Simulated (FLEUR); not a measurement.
# Magnetic state of MnGe from several starts

Wanted: the moments of MnGe and the energy of each order that was tried.

Program: FLEUR MaX-R8.1. Level of theory: PBE; all-electron FLAPW, Dirac cores, scalar-relativistic bands. Results are calculated unless marked as measured.

The experiments to compare with:

“Magnetic ground state and spin fluctuations in MnGe chiral magnet as studied by Muon Spin Rotation” (2016, arxiv:1602.01756) quotes from earlier work for MnGe, B20 cubic (same polycrystalline sample, earlier work, 10 K): moment (ordered moment per Mn in the helical state) 1.83 μB [Ordered moment of the long-period helix at 10 K, from earlier neutron data; the …].

### 1. The structure

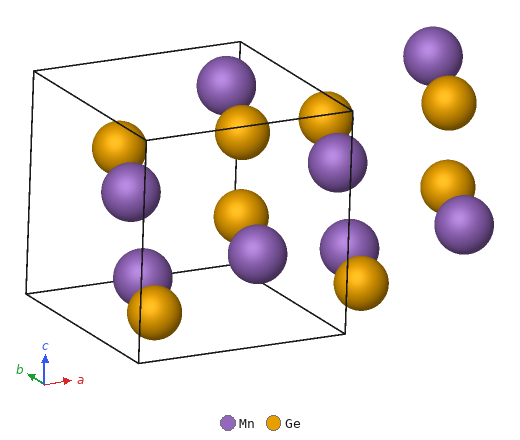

The starting structure, seen slightly off an axis (manganese purple, germanium orange). 2×1×1 cells are drawn.

As a file:

```xyz
8
Lattice="4.7250 0.0000 0.0000 0.0000 4.7250 0.0000 0.0000 0.0000 4.7250" Properties=species:S:1:pos:R:3 pbc="T T T"
Mn    3.0104    0.6479    1.7146
Mn    0.6479    1.7146    3.0104
Mn    1.7146    3.0104    0.6479
Mn    4.0771    4.0771    4.0771
Ge    1.6177    3.9802    3.1073
Ge    3.9802    3.1073    1.6177
Ge    3.1073    1.6177    3.9802
Ge    0.7448    0.7448    0.7448
```

The cell comes from a database of computed structures and need not be the stable phase.

### 2. Order 1, typed as ferro ++++

The parallel start is the test of whether parallel moments hold.

inpgen writes inp.xml from crystal.txt; cutoffs, mixing, functional, smearing and local orbitals are then set in the file. The k list default-1 (kpts.xml, not shown) is a Γ-centred 8×8×8 mesh; where the ranks do not divide the number of points, some are split in two of half the weight.

The input, inp.xml:

```
<?xml version="1.0" encoding="UTF-8" standalone="no"?>
<fleurInput fleurInputVersion="0.39">
   <comment>
      MnGe
   </comment>
   <calculationSetup>
      <cutoffs Kmax="3.69" Gmax="11.1" GmaxXC="11.1" numbands="0"/>
      <scfLoop itmax="90" minDistance="0.00002" maxIterBroyd="15" imix="Anderson" alpha="0.05" precondParam="0.0" spinf="2.0" sdNocoIR="T"/>
      <coreElectrons ctail="T" frcor="F" kcrel="0" coretail_lmax="0"/>
      <xcFunctional name="pbe" relativisticCorrections="F"/>
      <magnetism jspins="2"/>
      <soc l_soc="F" theta="0.0" phi="0.0" spav="F"/>
      <expertModes spex="0" secvar="F"/>
      <geometryOptimization l_f="F" forcealpha="1.0" forcemix="BFGS" epsdisp="0.00001" epsforce="0.00001"/>
      <ldaU l_linMix="F" mixParam="0.05" spinf="1.0"/>
   </calculationSetup>
   <cell>
      <bzIntegration valenceElectrons="116.0" mode="hist" fermiSmearingEnergy="0.00183747">
         <kPointListSelection listName="default-1"/>
         <xi:include xmlns:xi="http://www.w3.org/2001/XInclude" href="kpts.xml"> </xi:include>
      </bzIntegration>
      <xi:include xmlns:xi="http://www.w3.org/2001/XInclude" href="sym.xml"> </xi:include>
      <bulkLattice scale="1.0">
         <bravaisMatrix>
            <row-1>    8.9289617212969397     0.0000000000000000     0.0000000000000000</row-1>
            <row-2>    0.0000000000000000     8.9289617212969397     0.0000000000000000</row-2>
            <row-3>    0.0000000000000000     0.0000000000000000     8.9289617212969397</row-3>
         </bravaisMatrix>
      </bulkLattice>
   </cell>
   <atomSpecies>
      <species name="Manganese 3.501" element="Mn" atomicNumber="25">
         <mtSphere radius="2.22" gridPoints="735" logIncrement="0.016"/>
         <atomicCutoffs lmax="8" lnonsphr="6"/>
         <electronConfig flipSpins="F">
            <coreConfig>(1s1/2) (2s1/2) (2p1/2) (2p3/2)</coreConfig>
            <valenceConfig>(3s1/2) (3p1/2) (3p3/2) (4s1/2) (3d3/2) (3d5/2)</valenceConfig>
            <stateOccupation state="(3d3/2)" spinUp="1.2505" spinDown="0.7495"/>
            <stateOccupation state="(3d5/2)" spinUp="3.0" spinDown="0.0"/>
         </electronConfig>
         <energyParameters s="4" p="4" d="3" f="4"/>
         <lo type="SCLO" l="0" n="3" eDeriv="0"/>
         <lo type="SCLO" l="1" n="3" eDeriv="0"/>
      </species>
      <species name="Germanium (Ge)" element="Ge" atomicNumber="32">
         <mtSphere radius="2.22" gridPoints="735" logIncrement="0.017"/>
         <atomicCutoffs lmax="8" lnonsphr="6"/>
         <electronConfig flipSpins="F">
            <coreConfig>(1s1/2) (2s1/2) (2p1/2) (2p3/2) (3s1/2) (3p1/2) (3p3/2)</coreConfig>
            <valenceConfig>(4s1/2) (3d3/2) (3d5/2) (4p1/2) (4p3/2)</valenceConfig>
            <stateOccupation state="(4p1/2)" spinUp="0.333333" spinDown="0.333333"/>
            <stateOccupation state="(4p3/2)" spinUp="0.666667" spinDown="0.666667"/>
         </electronConfig>
         <energyParameters s="4" p="4" d="3" f="4"/>
      </species>
   </atomSpecies>
   <atomGroups>
      <atomGroup species="Manganese 3.501">
         <relPos label="                   1">-.3628881800 .1371118200 .3628881800</relPos>
         <relPos label="                   2">.1371118200 .3628881800 -.3628881800</relPos>
         <relPos label="                   3">.3628881800 -.3628881800 .1371118200</relPos>
         <relPos label="                   4">-.1371118200 -.1371118200 -.1371118200</relPos>
         <force calculate="T" relaxXYZ="TTT"/>
      </atomGroup>
      <atomGroup species="Germanium (Ge)">
         <relPos label="                   5">.3423633700 -.1576366300 -.3423633700</relPos>
         <relPos label="                   6">-.1576366300 -.3423633700 .3423633700</relPos>
         <relPos label="                   7">-.3423633700 .3423633700 -.1576366300</relPos>
         <relPos label="                   8">.1576366300 .1576366300 .1576366300</relPos>
         <force calculate="T" relaxXYZ="TTT"/>
      </atomGroup>
   </atomGroups>
   <output dos="F" band="F" slice="F">
      <bandDOS minEnergy="-.5*Htr" maxEnergy="0.5*Htr" sigma="0.015" storeEVData="T"/>
      <plotting iplot="0" polar="F">
         <plot TwoD="T" vec1="  1.0  0.0  0.0" vec2="  0.0  1.0  0.0" vec3="  0.0  0.0  1.0" zero="  0.0  0.0  0.0" file="plot"/>
      </plotting>
      <moessbauerParams electricFieldGradient="F" isomerShift="F" coreHyperfine="F" valenceHyperfine="F"/>
   </output>
</fleurInput>
```

The input, crystal.txt:

```
MnGe
&input film=F cartesian=F /
4.72500306000  0.00000000000  0.00000000000
0.00000000000  4.72500306000  0.00000000000
0.00000000000  0.00000000000  4.72500306000
1.8897261246
1.0 1.0 1.0

8
25 0.63711182000  0.13711182000  0.36288818000 : 3.501
25 0.13711182000  0.36288818000  0.63711182000 : 3.501
25 0.36288818000  0.63711182000  0.13711182000 : 3.501
25 0.86288818000  0.86288818000  0.86288818000 : 3.501
32 0.34236337000  0.84236337000  0.65763663000
32 0.84236337000  0.65763663000  0.34236337000
32 0.65763663000  0.34236337000  0.84236337000
32 0.15763663000  0.15763663000  0.15763663000

&kpt div1=8 div2=8 div3=8 gamma=T /
```

Started as:

```
> OMP_NUM_THREADS=1 inpgen -f crystal.txt > inpgen.log  # inp.xml is then edited as shown
> OMP_NUM_THREADS=1 mpirun -n 4 fleur_MPI > fleur.log
```

The log of the run:

```text
Welcome to FLEUR        (www.flapw.de)
      MaX-Release 8.1          (www.max-centre.eu)

 ========== k-point set info ==========
 Selected k-point list: default-1
 k-point list type: mesh
 0 x 0 x 0
 Number of k points: 48

 ------------Calculation Setup---------------------------
 Number of MPI-tasks      :            4
 Number of PE/node        :            4
 Number of OMP-threads    :            1
 k-points in parallel     :            4
 pe's per k-point         :            1
 No of k-point loops      :           12
 Eigenvalue solver        :       lapack
 Number of basis functions:          672
 Approximate size of matrices (H+S) per k-point:         0.013 GB
 --------------------------------------------------------
 Iteration:     1   Distance:      16.38139748 me/bohr^3
 Iteration:     2   Distance:      15.93282527 me/bohr^3
 Iteration:     3   Distance:      13.90181637 me/bohr^3
 Iteration:     4   Distance:       4.96964319 me/bohr^3
 Iteration:     5   Distance:       6.69348186 me/bohr^3
 Iteration:     6   Distance:       3.19459909 me/bohr^3
 Iteration:     7   Distance:       2.91456721 me/bohr^3
 Iteration:     8   Distance:       1.16393117 me/bohr^3
 Iteration:     9   Distance:       0.57305698 me/bohr^3
 Iteration:    10   Distance:       0.13640573 me/bohr^3
 Iteration:    11   Distance:       0.12622517 me/bohr^3
 Iteration:    12   Distance:       0.06099300 me/bohr^3
 Iteration:    13   Distance:       0.10525837 me/bohr^3
 Iteration:    14   Distance:       0.02764457 me/bohr^3
 Iteration:    15   Distance:       0.00675967 me/bohr^3
 Iteration:    16   Distance:       0.00665104 me/bohr^3
 Iteration:    17   Distance:       0.00568823 me/bohr^3
 Iteration:    18   Distance:       0.00295511 me/bohr^3
 Iteration:    19   Distance:       0.00123450 me/bohr^3
 Iteration:    20   Distance:       0.00033472 me/bohr^3
 Iteration:    21   Distance:       0.00053316 me/bohr^3
 Iteration:    22   Distance:       0.00008175 me/bohr^3
 Iteration:    23   Distance:       0.00002324 me/bohr^3
 Iteration:    24   Distance:       0.00002892 me/bohr^3
 Iteration:    25   Distance:       0.00000895 me/bohr^3

 ********************************************************************
 Run finished successfully
 Stop message:
   all done
 ********************************************************************

--- out.xml (last complete iteration) ---
<iteration numberForCurrentRun="   25" overallNumber="   25">
         <energyParameters units="Htr">
            <atomicEP atomType="1" spin="1" branch="4s" branchLowest="-2.52" branchHighest="2.27" value="0.2092961604"/>
            <atomicEP atomType="1" spin="1" branch="4p" branchLowest="-1.35" branchHighest="2.85" value="0.3329310217"/>
            <atomicEP atomType="1" spin="1" branch="3d" branchLowest="-9.99" branchHighest="0.52" value="0.3238020321"/>
            <atomicEP atomType="1" spin="1" branch="4f" branchLowest="-9.99" branchHighest="3.68" value="0.6375343941"/>
            <loAtomicEP atomType="1" spin="1" branch="3s" branchLowest="-26.69" branchHighest="-2.52" value="-2.5392051875"/>
            <loAtomicEP atomType="1" spin="1" branch="3p" branchLowest="-22.51" branchHighest="-1.35" value="-1.3919083329"/>
            <atomicEP atomType="2" spin="1" branch="4s" branchLowest="-5.62" branchHighest="1.06" value="0.0330690232"/>
            <atomicEP atomType="2" spin="1" branch="4p" branchLowest="-3.68" branchHighest="1.74" value="0.2496029399"/>
            <atomicEP atomType="2" spin="1" branch="3d" branchLowest="-9.99" branchHighest="-0.48" value="-0.5012224588"/>
            <atomicEP atomType="2" spin="1" branch="4f" branchLowest="-9.99" branchHighest="3.65" value="0.6105125574"/>
            <atomicEP atomType="1" spin="2" branch="4s" branchLowest="-2.44" branchHighest="2.34" value="0.2351216198"/>
            <atomicEP atomType="1" spin="2" branch="4p" branchLowest="-1.27" branchHighest="2.92" value="0.3558954203"/>
            <atomicEP atomType="1" spin="2" branch="3d" branchLowest="-9.99" branchHighest="0.60" value="0.3848892382"/>
            <atomicEP atomType="1" spin="2" branch="4f" branchLowest="-9.99" branchHighest="3.75" value="0.6581232044"/>
            <loAtomicEP atomType="1" spin="2" branch="3s" branchLowest="-26.66" branchHighest="-2.44" value="-2.4534862606"/>
            <loAtomicEP atomType="1" spin="2" branch="3p" branchLowest="-22.48" branchHighest="-1.27" value="-1.3079729339"/>
            <atomicEP atomType="2" spin="2" branch="4s" branchLowest="-5.62" branchHighest="1.06" value="0.0204382212"/>
            <atomicEP atomType="2" spin="2" branch="4p" branchLowest="-3.68" branchHighest="1.74" value="0.2350764045"/>
            <atomicEP atomType="2" spin="2" branch="3d" branchLowest="-9.99" branchHighest="-0.48" value="-0.5023322297"/>
            <atomicEP atomType="2" spin="2" branch="4f" branchLowest="-9.99" branchHighest="3.64" value="0.5950913031"/>
         </energyParameters>
         <bandgap value="0.0000000000" units="eV"/>
         <sumValenceSingleParticleEnergies value="-61.0489652744" units="Htr"/>
         <FermiEnergy value="0.4036008323" units="Htr"/>
         <valenceDensity>
            <mtCharges spin="1">
               <mtCharge atomType="1" total="7.8654635" s="1.1227510" p="3.1319567" d="3.6018758" f="0.0075277"/>
               <mtCharge atomType="2" total="6.0474583" s="0.5122128" p="0.5199903" d="5.0006753" f="0.0117378"/>
            </mtCharges>
            <mtCharges spin="2">
               <mtCharge atomType="1" total="5.7398579" s="1.1186863" p="3.1310795" d="1.4809869" f="0.0078323"/>
               <mtCharge atomType="2" total="6.1644124" s="0.5360689" p="0.6214325" d="4.9962527" f="0.0091247"/>
            </mtCharges>
            <spinDependentCharge spin="1" total="61.9687894" interstitial="6.3171024" mtSpheres="55.6516871"/>
            <spinDependentCharge spin="2" total="54.0312106" interstitial="6.4141296" mtSpheres="47.6170809"/>
            <totalCharge value="116.0000000000"/>
         </valenceDensity>
         <coreStates atomType="     1" atomicNumber=" 25" spin="1" kinEnergy="    526.8501855303" eigValSum="   -329.8039900447" lostElectrons=" 0.000000">
            <state n="1" l="0" j="0.5" energy="-235.5798538475" weight="1.0000000000"/>
            <state n="2" l="0" j="0.5" energy="-26.6935588179" weight="1.0000000000"/>
            <state n="2" l="1" j="0.5" energy="-22.7655057500" weight="1.0000000000"/>
            <state n="2" l="1" j="1.5" energy="-22.3825358146" weight="2.0000000000"/>
         </coreStates>
         <coreStates atomType="     1" atomicNumber=" 25" spin="2" kinEnergy="    527.2192853435" eigValSum="   -329.6894039681" lostElectrons=" 0.000000">
            <state n="1" l="0" j="0.5" energy="-235.5801724513" weight="1.0000000000"/>
            <state n="2" l="0" j="0.5" energy="-26.6585133995" weight="1.0000000000"/>
            <state n="2" l="1" j="0.5" energy="-22.7393690861" weight="1.0000000000"/>
            <state n="2" l="1" j="1.5" energy="-22.3556745156" weight="2.0000000000"/>
         </coreStates>
         <coreStates atomType="     2" atomicNumber=" 32" spin="1" kinEnergy="    993.1626494608" eigValSum="   -599.0421225385" lostElectrons=" 0.000460">
            <state n="1" l="0" j="0.5" energy="-402.1270090702" weight="1.0000000000"/>
            <state n="2" l="0" j="0.5" energy="-49.8262930199" weight="1.0000000000"/>
            <state n="2" l="1" j="0.5" energy="-44.2554574021" weight="1.0000000000"/>
            <state n="2" l="1" j="1.5" energy="-43.0841875071" weight="2.0000000000"/>
            <state n="3" l="0" j="0.5" energy="-5.6221627724" weight="1.0000000000"/>
            <state n="3" l="1" j="0.5" energy="-3.7857536718" weight="1.0000000000"/>
            <state n="3" l="1" j="1.5" energy="-3.6285357939" weight="2.0000000000"/>
         </coreStates>
         <coreStates atomType="     2" atomicNumber=" 32" spin="2" kinEnergy="    993.1582695769" eigValSum="   -599.0452141217" lostElectrons=" 0.000465">
            <state n="1" l="0" j="0.5" energy="-402.1274187495" weight="1.0000000000"/>
            <state n="2" l="0" j="0.5" energy="-49.8263739812" weight="1.0000000000"/>
            <state n="2" l="1" j="0.5" energy="-44.2557189518" weight="1.0000000000"/>
            <state n="2" l="1" j="1.5" energy="-43.0844365518" weight="2.0000000000"/>
            <state n="3" l="0" j="0.5" energy="-5.6225541289" weight="1.0000000000"/>
            <state n="3" l="1" j="0.5" energy="-3.7862272039" weight="1.0000000000"/>
            <state n="3" l="1" j="1.5" energy="-3.6290240013" weight="2.0000000000"/>
         </coreStates>
         <allElectronCharges>
            <spinDependentCharge spin="1" total="117.9687894" interstitial="6.3189047" mtSpheres="111.6498847"/>
            <spinDependentCharge spin="2" total="110.0312106" interstitial="6.4159517" mtSpheres="103.6152588"/>
            <totalCharge value="227.9999999589"/>
         </allElectronCharges>
         <magneticMomentsInMTSpheres units="muBohr">
            <globalMagMoment atomType="1" vec="0.00000   0.00000   2.12561"/>
            <localMagMoment atomType="1" vec="0.00000   0.00000   2.12561"/>
            <globalMagMoment atomType="2" vec="0.00000   0.00000  -0.11695"/>
            <localMagMoment atomType="2" vec="0.00000   0.00000  -0.11695"/>
         </magneticMomentsInMTSpheres>
         <moessbauerParams unitsHFF="kG" unitsIS="e/bohr^3" unitsEFG="Htr/bohr^2">
         </moessbauerParams>
         <totalEnergy value="   -13030.9706178741" units="Htr">
            <sumOfEigenvalues value="    -7491.3718879660">
               <coreElectrons value="-7430.3229226917"/>
               <valenceElectrons value="-61.0489652744"/>
            </sumOfEigenvalues>
            <densityCoulombPotentialIntegral value="-20071.5144095574"/>
            <densityEffectivePotentialIntegral value="-20758.4631460014"/>
            <chargeDenXCDenIntegral value="-528.6286532011"/>
            <FockExchangeEnergyValence value="0.0000000000"/>
            <FockExchangeEnergyCore value="0.0000000000"/>
            <atomTypeDependentContributions atomType="1">
               <electronNucleiInteractionDifferentMTs value="5519.4473839744"/>
               <MadelungTerm value="-47.3040804807"/>
            </atomTypeDependentContributions>
            <atomTypeDependentContributions atomType="2">
               <electronNucleiInteractionDifferentMTs value="10097.2729216891"/>
               <MadelungTerm value="-69.6516317855"/>
            </atomTypeDependentContributions>
            <tkbTimesEntropy value="0.0010594035"/>
            <freeEnergy value="-13030.9716772776"/>
            <extrapolationTo0K value="-13030.9711475759"/>
         </totalEnergy>
         <densityConvergence units="me/bohr^3">
            <chargeDensity spin="1" distance="0.0000055657"/>
            <chargeDensity spin="2" distance="0.0000049969"/>
            <overallChargeDensity distance="0.0000056371"/>
            <spinDensity distance="0.0000089506"/>
         </densityConvergence>
      </iteration>
```

Run time: 2.9 min. Hardware: 4 MPI ranks of Intel Xeon 6975P-C (Granite Rapids), shared host; peak memory 0.41 GiB.

Spin moment in the muffin-tin sphere by atom:

| atom | spin moment in the muffin-tin sphere (μB) |
| --- | --- |
| Mn1 | 2.13 |
| Mn2 | 2.13 |
| Mn3 | 2.13 |
| Mn4 | 2.13 |
| Ge5 | -0.12 |
| Ge6 | -0.12 |
| Ge7 | -0.12 |
| Ge8 | -0.12 |

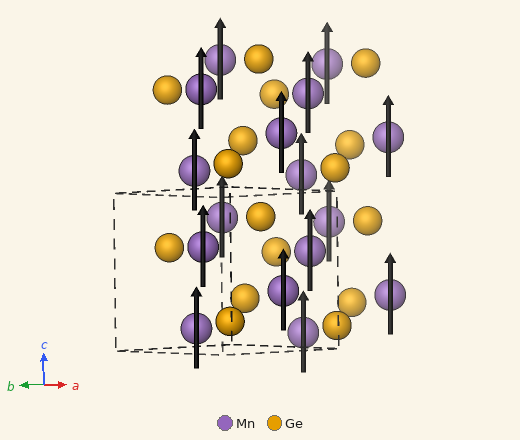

Spin moment in the muffin-tin sphere as arrows, the longest 2.13 μB. Up and down stand for the sign. Arrows give size and sign along the axis of quantisation, drawn up and down the page. 2×1×2 cells are drawn.

Read from the output:

```
free energy                                                       : -354590.8035 eV
program's band gap on this mesh (in a metal only a level spacing) : 0 eV
magnetization                                                     : 7.938 μB
final state                                                       : ferromagnetic, with opposed induced moments
```

After 25 cycles the largest moment stands at 2.13 μB.

(Part 1 of 3 ends here.)

[Logs and program files are shortened in this print: banners, set-up blocks, solver, clock and traceback lines can be left out without a mark of their own.]

[Logs are printed without paths, hosts, clocks, repeated set-up lines and the standing remarks that a program may print on its own settings, such as how far it seeks lower states.]

[Hosts, paths, dates, database ids (printed as entryN), source tags and the programs' standing remarks are cut or masked in the printed files.]

[Where a cell is said to come from a database of computed structures, the database is the Materials Project.]
